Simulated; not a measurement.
Single-point calculation of Ti₂MnFeO₆

System: Ti₂MnFeO₆ (P1, 10 atoms in the cell).
Method: DFT PBEsol, scalar-relativistic, plane waves, PAW, spin-polarised.

The structure derives from a Materials Project entry. Figures and captions count atoms from 1; the log counts them from 0 in places.

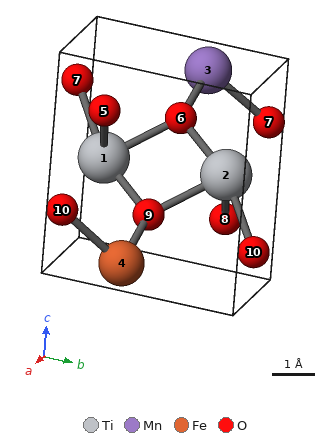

*The structure (ball-and-stick view of the cell of the calculation, seen slightly off an axis; atoms are numbered from 1 in the order of the input). An atom can appear more than once, as a periodic image.*

Input file:
```yaml
crystal:
  lattice:
    - [5.1548538548, 0.0, 0.0]
    - [-2.5523900435, 4.4856222923, 0.0]
    - [-2.5056056158, -1.5207704359, 4.7936087508]
  atoms:
    - { symbol: Ti, position: [0.288744, 0.144955, 0.435994], spin: 0.07 }
    - { symbol: Ti, position: [0.708199, 0.85471, 0.561629], spin: 0.04 }
    - { symbol: Mn, position: [0.283434, 0.643468, 0.925746], spin: 3.98 }
    - { symbol: Fe, position: [0.707372, 0.35477, 0.065567], spin: -3.28 }
    - { symbol: O, position: [0.776928, 0.215041, 0.741158], spin: -0.02 }
    - { symbol: O, position: [0.520202, 0.564554, 0.732642], spin: -0.01 }
    - { symbol: O, position: [0.167151, 0.955318, 0.731901], spin: -0.01 }
    - { symbol: O, position: [0.222521, 0.781999, 0.269021], spin: -0.02 }
    - { symbol: O, position: [0.491062, 0.434749, 0.266234], spin: -0.04 }
    - { symbol: O, position: [0.834387, 0.050435, 0.270108], spin: -0.02 }
magnetization:
  spin_polarized: true
basis:
  ecutwfc: 420
  fft_grid_basis: typed
kpoints:
  mp_grid: { grid: [8, 6, 6] }
hamiltonian:
  xc: pbesol
  pseudopotentials: { kind: paw }
scf:
  occupations: { method: gaussian, width: 0.05 }
  n_extra_bands: 12
output:
  forces: true
  stress: false
  eigenvalues: true
  bader: false
  write_density: false
  volumetric_format: npy
  populations: true
  band_densities:
    - { e_range: [-0.25, 0.25] }
    - { e_range: [-1.2, 0.0] }
    - { e_range: [0.0, 1.2] }
    - { e_range: [-7.56, -1.01] }
    - { e_range: [-20.05, -18.46] }
  dos:
    e_range: [-30, 8]
    de: 0.02
    method: { smearing: { sigma: 0.03, scheme: gaussian } }
    projected: { site_lists: { Fe: [Fe], Mn: [Mn], O: [O], Ti: [Ti] } }
checkpoint:
  read: start.run
  write: ck
  compress: false
  write_wavefunctions: false
  write_every: 100000
```

Hardware: 2 threads of Arm Neoverse N1, 98 GiB of memory available, shared host.

Run as:
```bash
dft run input.yaml --threads 2 --pin off --max-ram 4096MiB --backend cpu --events-out ev --progress --plain --runs-dir out
```

What the program printed:
```
Warning: the band count 58 (scf.n_extra_bands) hosts the net moment |M| = 0.6900 μB (N_el = 91) but caps the reachable moment at 2·n_bands − N_el = 25.0000 μB, below the 60 bands that the automatic rule leaves for it — a moment growing past the seed, or the majority channel's smearing tail, pins there with fewer empty majority states than that count leaves; raise or omit scf.n_extra_bands unless the cap is intended
Warning: checkpoint.read: spin seed differs: saved 95dfd66c4c4b…, current 2183d9fb81d3…; the loaded state replaces the seed-built initial guess (but the starting_ns of a DFT+U solve that opens without the state's occupation matrices), so the run may converge into the producing seed's basin, or, where the symmetry group that follows from this deck's starting moments and starting_ns does not hold the saved magnetisation, lose that magnetisation at its first build. Where atoms have moved since the state was saved, this difference can also decide whether moments are moved with them. A self-consistent run of this deck without the state starts from its starting moments and, under a DFT+U term, its starting_ns
scf.n_extra_bands = 12 over 46 filled bands (N_el = 91.0): the run solves 58 bands
Engine: dft, aarch64-unknown-linux-gnu
Pseudopotentials: kind: paw
Pseudopotential: Ti, paw, valence charge 12, recommended cutoff 420 eV (normal), Ti.paw
Pseudopotential: Mn, paw, valence charge 15, recommended cutoff 420 eV (normal), Mn.paw
Pseudopotential: Fe, paw, valence charge 16, recommended cutoff 420 eV (normal), Fe.paw
Pseudopotential: O, paw, valence charge 6, recommended cutoff 420 eV (normal), O.paw
Functional definition: PBEsol
  exchange = pbesol_x
  correlation = pbesol_c
Crystal: 10 atoms, lattice volume = 110.841 Å³
Basis set: ecut = 420 eV, 2191 PW (Γ), exchange–correlation on 72×72×80 points (8 copies of the dense FFT grid, shifted against one another)
Bands: 58, of which v1, the nominal top of the filled ones, is band 46 counted from 1 (45 counted from 0)
Symmetry: 1 space group operations
Space group: P1 (ITA 1), of the structure as read, at distance tolerance 4.8e-5 Å
Magnetic group: BNS 1.1 (UNI 1), of the structure as read, at distance tolerance 4.8e-5 Å
k-points: 148 of 288 (time reversal used)
Non-local potential: Ti, projectors of the file, l = 0: 3, l = 1: 2, l = 2: 3, l = 3: 1
Non-local potential: Mn, projectors of the file, l = 0: 3, l = 1: 2, l = 2: 3, l = 3: 1
Non-local potential: Fe, projectors of the file, l = 0: 3, l = 1: 2, l = 2: 3, l = 3: 1
Non-local potential: O, projectors of the file, l = 0: 2, l = 1: 2, l = 2: 1
PAW form: soft (Blöchl's): semilocal exchange-correlation on the pseudo side does not see the compensation charge
PAW frozen core: Ti, regenerated for the run's functional, and the local potential with it (the file was generated under x = pbe(κ = 0.804, μ = 0.2195149727645171), c = pbe(β = 0.06672455060314922))
PAW frozen core: Mn, regenerated for the run's functional, and the local potential with it (the file was generated under x = pbe(κ = 0.804, μ = 0.2195149727645171), c = pbe(β = 0.06672455060314922))
PAW frozen core: Fe, regenerated for the run's functional, and the local potential with it (the file was generated under x = pbe(κ = 0.804, μ = 0.2195149727645171), c = pbe(β = 0.06672455060314922))
PAW frozen core: O, regenerated for the run's functional, and the local potential with it (the file was generated under x = pbe(κ = 0.804, μ = 0.2195149727645171), c = pbe(β = 0.06672455060314922))
PAW one-centre angular grid: Ti, 590 points (default); XC on 64 Gauss nodes
PAW one-centre angular grid: Mn, 590 points (default); XC on 64 Gauss nodes
PAW one-centre angular grid: Fe, 590 points (default); XC on 64 Gauss nodes
PAW one-centre angular grid: O, 110 points (default); XC on 64 Gauss nodes
Initial density: read from a saved state, or passed on in memory by an earlier SCF of this step, an earlier step, the calling program or the single point that the run made first
Stability of the state it starts from, as read at its close in the collinear treatment: not read negative (Ritz values of 1 − χ₀K, real part plus size of imaginary part, from 0.033 to 0.038, by its mixing steps under no symmetry); its run was given moments
Starting moments: Σ|m| = 7.49 μB on 10 of 10 sites; this step starts from the density that it was given
Initial wavefunctions: pseudopotential atomic-orbital guess
Functional: x = pbesol(κ = 0.804, μ = 0.12345679012345678), c = pbesol(β = 0.046)
iter 1 solved again at ethr=5.73e-8 eV; its pass at ethr=3.10e-3 eV (dr2=5.22e-5 eV) is discarded
SCF iter   1: F=—  HF=-16638.110617 eV  |F-HF|=—  |Δ(HF+E_count)|=         —  Δρ=6.60e-6 (↑6.60e-6 ↓2.37e-6)  dr2=6.90e-8  dr2_m=6.90e-9  M=1.000 μB ∫|m|=8.522 μB  β_m=0.30  ethr=5.73e-8  ⟨swp⟩=3.2  Hψ=105846  notcnv=0
preconditioner: auto → Kerker (q_TF=auto, 2.640 Å⁻¹)  [metal: Δε(μ)=0.009 eV  Ē_g=9.113 eV  σ=0.050 eV  W_gap=0.10  n_scr=34 (ndim 8)  ℏωp=27.1 eV  f_vac=0.025  D(μ)=2.35/eV (n_scr^D=14)]
spin=Collinear: Kerker preconditioning applied to the charge; magnetization (m = ρ↑ − ρ↓) channel mixes plain (no charge-response kernel on spin).
SCF iter   2: F=-16638.110617 eV  HF=-16638.110617 eV  |F-HF|=1.78e-9  |Δ(HF+E_count)|=   4.12e-8  Δρ=1.78e-6 (↑1.78e-6 ↓9.53e-7)  dr2=4.75e-9  dr2_m=6.79e-10  M=1.000 μB ∫|m|=8.522 μB  ethr=7.58e-11  ⟨swp⟩=6.3  Hψ=62630  notcnv=0
SCF 1 converged in 2 iterations: F = -16638.110617 eV  dr2 = 4.75e-9
  greatest PAW one-centre occupation: 1.005 electrons in one spin orbital (limit 2), on the Fe atom at site 3 (counted from 0), in its partial waves of l = 1
NSCF: frozen V_eff on 32 k-points
SCF converged after 2 iterations
Magnetization: 1.0000 μB (46.0000 up, 45.0000 down)
Absolute magnetization: 8.5257 μB (∫|ρ↑−ρ↓|, with the PAW one-centre terms)
Spin contamination: 3.9730 ħ² per cell (⟨S²⟩ above its minimum at these occupations)
Per-site moments (μB) at R_I (Å): [(0.06831324271491564, 0.7719232162391142), (0.04239690590519021, 0.7754225859870071), (3.976547588396815, 0.8743091079192535), (-3.27954840125059, 0.8501661951228899), (-0.019507992692152906, 0.780024443653853), (-0.010365205040787832, 0.7763625680476937), (-0.009256782522441857, 0.7754225859870071), (-0.020553874260371644, 0.7756501951218315), (-0.03782022322042417, 0.7849067205453654), (-0.018980070958312802, 0.7719232162391142)]
Free energy (F): -16638.110617 eV
Harris-Foulkes:  -16638.110617 eV  (|F-HF|=1.78e-9)
Internal energy: -16638.107683 eV  (E = F + TS)
E sigma→0 (E₀):  -16638.109150 eV
Entropy (-TS):   -0.002934 eV (-0.293 meV/atom)
Fermi energy:    11.294748 eV
--- Per-component energies (eV) ---
  E_band       = -1004.791619
  E_kinetic    = 2223.955025
  E_local      = -8523.873251  (includes V_loc(G=0)·N_el)
  E_nonlocal   = 785.498179
  E_hartree    = 3379.148306
  E_xc         = -852.865682
  E_vxc        = -1090.389853  (∫ρ·V_xc dr)
  E_paw        = -5570.459116  (= ΣΔE_a)
  E_vpaw       = -1158.293786  (= ΣTr[D̂ρ^β])
  E_aug_tail   = 0.015616  (compensation charges beyond the density's cutoff)
  E_ewald      = -8080.366108
  E_core_change = 0.839348  (= ΣΔE_core)
  E_smearing   = -0.002934  (= −TS)
  E_closure    = 0.000000  (closes the sum)
  Σ components = -16638.110617   (vs F -16638.110617, Δ=0.00e0)
--- Forces (eV/Å), atoms counted from 1 ---
  atom   1  Ti    -0.03779985     0.04436260     0.13625098
  atom   2  Ti     0.04551797     0.02299072    -0.14674936
  atom   3  Mn    -0.02231476    -0.01659412     0.05794697
  atom   4  Fe    -0.00846567     0.00373176    -0.08394519
  atom   5  O     -0.03816931     0.26889414     0.23892195
  atom   6  O     -0.29452686    -0.13875721     0.23258226
  atom   7  O      0.22347293    -0.15967334     0.20595539
  atom   8  O      0.01687773    -0.26842725    -0.22147651
  atom   9  O      0.41476092     0.11989995    -0.23731490
  atom  10  O     -0.29935194     0.12356567    -0.18215222
  max |Σ_I F_I| component: 1.94e-5 eV/Å
--- Band table (eV; the first three rows and the last of 296) ---
  k-point 0 ↑: bands = ["-74.3155", "-70.3142", "-47.0065", "-46.9598", "-40.8568", "-40.4631", "-40.4110", "-39.1920", "-39.1901", "-39.1864", "-23.5328", "-23.5246", "-23.4039", "-23.3260", "-23.3110", "-23.3003", "-8.7096", "-7.4581", "-7.4381", "-7.3199", "-7.2569", "-7.2209", "3.7686", "4.7719", "4.7840", "4.8868", "4.9385", "4.9490", "5.5640", "5.6399", "5.7943", "6.0937", "6.1503", "6.5199", "7.1236", "7.2207", "7.2969", "7.7235", "7.8225", "7.8570", "8.8438", "8.8598", "8.9689", "10.0124", "10.0495", "11.2065", "11.3992", "11.4343", "11.9951", "12.2484", "12.4746", "12.7045", "12.8308", "12.8853", "13.0714", "13.2445", "13.8560", "14.8539"]
  k-point 1 ↑: bands = ["-74.3155", "-70.3142", "-47.0065", "-46.9598", "-40.8568", "-40.4631", "-40.4110", "-39.1920", "-39.1901", "-39.1864", "-23.5330", "-23.5247", "-23.4050", "-23.3252", "-23.3108", "-23.3002", "-8.6394", "-7.4500", "-7.4403", "-7.3947", "-7.2695", "-7.2293", "3.9566", "4.7716", "4.8016", "4.8744", "4.9377", "5.0809", "5.5010", "5.5607", "5.6539", "6.0570", "6.2333", "6.6517", "7.0518", "7.1322", "7.2365", "7.5338", "7.8523", "7.8715", "8.8717", "8.8982", "8.9538", "9.8095", "10.1873", "11.2158", "11.4363", "11.4553", "11.9531", "12.3594", "12.3963", "12.6854", "12.7236", "12.8153", "13.1088", "13.3505", "14.2452", "14.8371"]
  k-point 2 ↑: bands = ["-74.3155", "-70.3142", "-47.0064", "-46.9599", "-40.8568", "-40.4631", "-40.4110", "-39.1920", "-39.1901", "-39.1864", "-23.5333", "-23.5250", "-23.4072", "-23.3239", "-23.3106", "-23.2999", "-8.4565", "-7.6366", "-7.4286", "-7.3973", "-7.2929", "-7.2503", "4.4321", "4.8231", "4.8707", "4.9285", "4.9916", "5.2005", "5.3567", "5.4323", "5.4442", "5.9822", "6.1857", "6.4815", "6.9630", "7.1088", "7.2707", "7.4407", "7.7541", "7.7830", "8.9157", "8.9400", "8.9803", "9.7784", "10.1205", "11.2348", "11.4811", "11.5499", "11.9440", "12.3055", "12.3606", "12.6204", "12.6704", "12.7252", "13.2197", "13.4359", "14.8275", "14.8711"]
  k-point 147 ↓: bands = ["-78.3418", "-65.5538", "-46.9324", "-46.8786", "-45.2897", "-44.1780", "-44.0755", "-34.5262", "-34.5164", "-34.5038", "-23.4778", "-23.4172", "-23.3423", "-23.2767", "-23.2267", "-23.2034", "-8.0642", "-7.7263", "-7.6205", "-7.5549", "-7.3841", "-7.2696", "3.9374", "4.1457", "4.6386", "4.9633", "5.1110", "5.3603", "5.4584", "5.7978", "5.9388", "6.1008", "6.2521", "6.3975", "7.0057", "7.1928", "7.2654", "7.3184", "7.5207", "7.7600", "8.0699", "8.4625", "9.0226", "9.2823", "9.6000", "11.8470", "12.2559", "12.4563", "12.5839", "12.6758", "12.8327", "12.9849", "13.0400", "13.0895", "13.7645", "13.9384", "14.5064", "14.8315"]
--- Löwdin populations: 10 sites ---
  site symbol       q [e]    m [muB]
     0     Ti     10.7472     0.1070
     1     Ti     10.7498     0.0682
     2     Mn     13.7117     4.4926
     3     Fe     14.7839    -3.5345
     4      O      6.7804    -0.0217
     5      O      6.7678    -0.0072
     6      O      6.7651    -0.0061
     7      O      6.7645    -0.0296
     8      O      6.7773    -0.0573
     9      O      6.7550    -0.0301
  spilling = 0.004366 (of n_electrons = 91.000000)
--- Band densities, each state counted as filled ---
  window                                       electrons  max residual (eV)  cut levels
  e_range: [-0.25, 0.25]             2.690972 + 0.000000             4.1e-4           0
  e_range: [-1.2, 0]                 1.916667 + 0.000000             5.1e-6           0
  e_range: [0, 1.2]                  5.211806 + 3.041667             4.5e-4           0
  e_range: [-7.56, -1.01]          23.000000 + 23.000000             4.7e-6           0
  e_range: [-20.05, -18.46]          6.000000 + 6.000000             2.5e-6           0
```

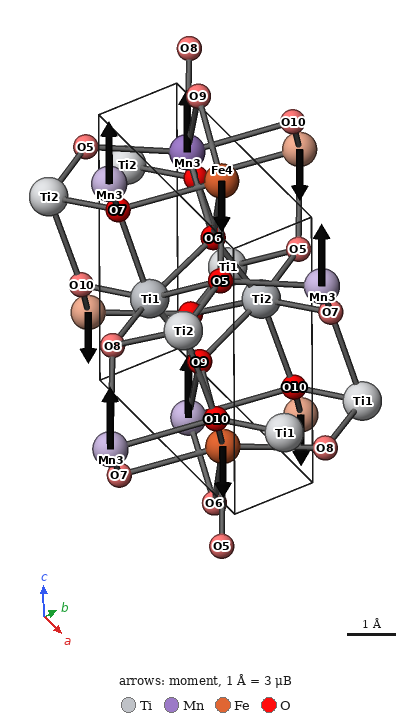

*Magnetic moments of the sites as black arrows (ball-and-stick view of the cell of the calculation, seen slightly off an axis; neighbours outside the cell are drawn fainter; atoms are numbered from 1 in the order of the input); small moments hardly show. The run is collinear, so the axis drawn is arbitrary.*

Site moments: Mn3 (3.98 μB); Fe4 (−3.28 μB); Ti1 (0.07 μB). They are counted near the atoms and needn't add up to the moment of the cell.

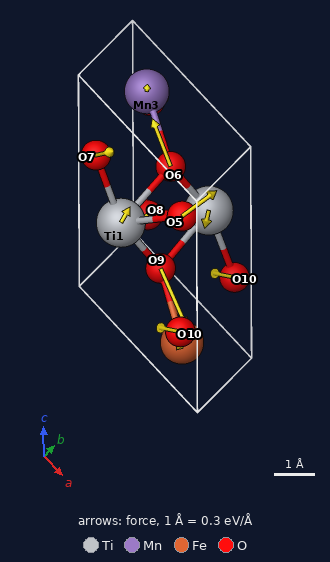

*Forces on the atoms as yellow arrows (ball-and-stick view of the cell of the calculation, seen slightly off an axis; atoms are numbered from 1 in the order of the input).*

The largest act on O9 (0.49 eV/Å); O6 (0.40 eV/Å); O10 (0.37 eV/Å); O5 (0.36 eV/Å), among others. The geometry is not a stationary point of this energy.

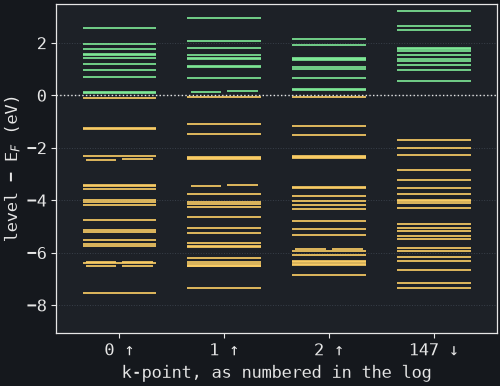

*Kohn–Sham levels near the Fermi level (dotted) at the few k-points that the log prints; levels within 0.02 eV of each other stand side by side.*

The system is metallic on the full mesh.

Summary:

```json
{"quantity": "outcome", "value": "converged"}
{"quantity": "space group (tolerance 0.01 Å)", "value": "P1 (1)"}
{"quantity": "electrons treated", "value": "91"}
{"quantity": "free energy", "value": "−16638.1106 eV"}
{"quantity": "Fermi energy", "value": "11.295 eV"}
{"quantity": "gap on the k-point mesh", "value": "none (metallic)"}
{"quantity": "net moment of the cell", "value": "1.00 μB"}
{"quantity": "integrated absolute moment", "value": "8.53 μB"}
{"quantity": "largest force (length of the vector)", "value": "0.493 eV/Å"}
{"quantity": "wall time", "value": "3.4 min (CPU time 6.7 min)"}
{"quantity": "peak memory", "value": "1.4 GiB"}
```

Remarks:

Notes on the run: the state was not tested for a lower one.
